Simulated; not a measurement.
**Run report: MoS₂F₂ (charge +1), single-point calculation**

MoS₂F₂, charge +1, multiplicity 6, computed with UKS r2SCANh-d3bjatm/def2-TZVP.

Some settings of this run were made unusual or wrong on purpose. The geometry comes from this level: PBE0-D4/def2-TZVP.

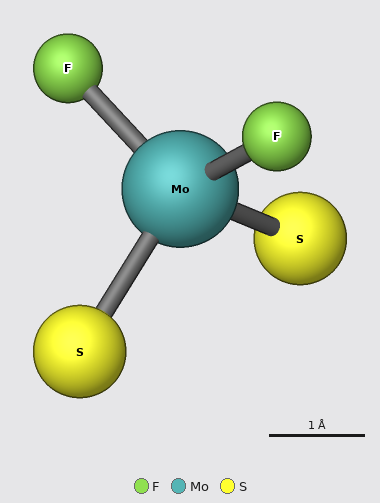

Fig. 1: The structure as given in the input (ball-and-stick view, seen at a tilt). Sticks mark near contacts.

Input
```yaml
crystal:
  periodic: [false, false, false]
  atoms:
    - {symbol: F, position_ang: [-0.848917, -0.082193, 1.663993]}
    - {symbol: Mo, position_ang: [0.040030, -0.059422, 0.064946]}
    - {symbol: F, position_ang: [1.593475, -1.025876, 0.086587]}
    - {symbol: S, position_ang: [-1.212945, -0.823386, -1.418063]}
    - {symbol: S, position_ang: [0.478358, 1.917177, -0.438863]}
basis:
  gaussian: {orbitals: def2-TZVP}
total_charge: 1
magnetization: {spin_polarized: true, initial_magnetization: 5}
hamiltonian: {xc: {name: r2SCANh}, dispersion: d3bjatm}
accuracy: high
output: {forces: true}
```

Hardware: 4 threads of Arm Neoverse V2, 23 GiB of memory available, shared host.

Launched with:
```bash
dft run in.yaml --threads 4 --pin off --events-out ev --progress --plain --max-ram 10444MiB
```

Log
```
Functional definition: r2SCANh
  name "r2SCANh"
  cite "Bursch, Neugebauer, Ehlert & Grimme, J. Chem. Phys. 156, 134105 (2022) doi:10.1063/5.0086040"
  cite "Furness, Kaplan, Ning, Perdew & Sun, J. Phys. Chem. Lett. 11, 8208 (2020) doi:10.1021/acs.jpclett.0c02405"
  cite "Furness, Kaplan, Ning, Perdew & Sun, J. Phys. Chem. Lett. 11, 9248 (2020) doi:10.1021/acs.jpclett.0c03077"
  parent r2scan
  parameter a = 0.1
  parameter k0 = 0.174
  parameter k1 = 0.065
  parameter a1 = 4.9479
  exchange = (1 - a)*r2scan_x(k0 = k0, k1 = k1, a1 = a1) + a*exact_x
  correlation = r2scan_c
2935 factors; integrals over basis functions are off by at most 1.5e-8 eV
mean field evaluation 1: about -28925.4440 eV, gradient 7.5e1 eV
mean field evaluation 2: about -28588.8713 eV, gradient 2.6e2 eV
mean field evaluation 4: about -28932.1092 eV, gradient 7.4e1 eV
mean field evaluation 8: about -28949.8624 eV, gradient 3.3e-1 eV
mean field evaluation 16: about -28949.9497 eV, gradient 2.7e-3 eV
mean field evaluation 32: about -28949.9497 eV, gradient 3.9e-7 eV
mean field evaluation 64: about -28949.8055 eV, gradient 1.1e0 eV
mean field -28949.94967066 eV, -1063.8910274162 hartree, gradient 5.4e-8 eV, S^2 8.775395; 6 other end points of the search recorded, 0 dependent functions left out
the calculation of the forces begins
reference -28949.94967394 eV, -1063.8910275367 hartree; 34, 29 occupied and 142, 147 virtual orbitals, 2935 factors
Total energy: -28950.00323275 eV, -1063.8929957867 hartree
Atom 0 at    -0.848917    -0.082193     1.663993 Å, force    -0.351513     0.298190    -0.227418 eV/Å
Atom 1 at     0.040030    -0.059422     0.064946 Å, force     3.291072    -4.898886     8.026515 eV/Å
Atom 2 at     1.593475    -1.025876     0.086587 Å, force     0.056875     0.140399    -0.491173 eV/Å
Atom 3 at    -1.212945    -0.823386    -1.418063 Å, force    -4.210772    -2.165239    -5.224429 eV/Å
Atom 4 at     0.478358     1.917177    -0.438863 Å, force     1.214338     6.625536    -2.083495 eV/Å
Dipole moment:    -0.254977     0.379570    -0.621874 e Å
```

What the run reported

- outcome: converged
- total energy: −28950.0032 eV
- mean-field energy: −28949.9497 eV
- dispersion energy: −0.0536 eV
- ⟨S²⟩: 8.775
- SCF solution under orbital rotations: stable
- largest force (length of the vector): 9.963 eV/Å
- wall time: 48 s (CPU time 3.1 min)
- peak memory: 1.4 GiB

This input holds a deliberate fault: spin. The program still converged, but the numbers can't be taken as results for the intended system.
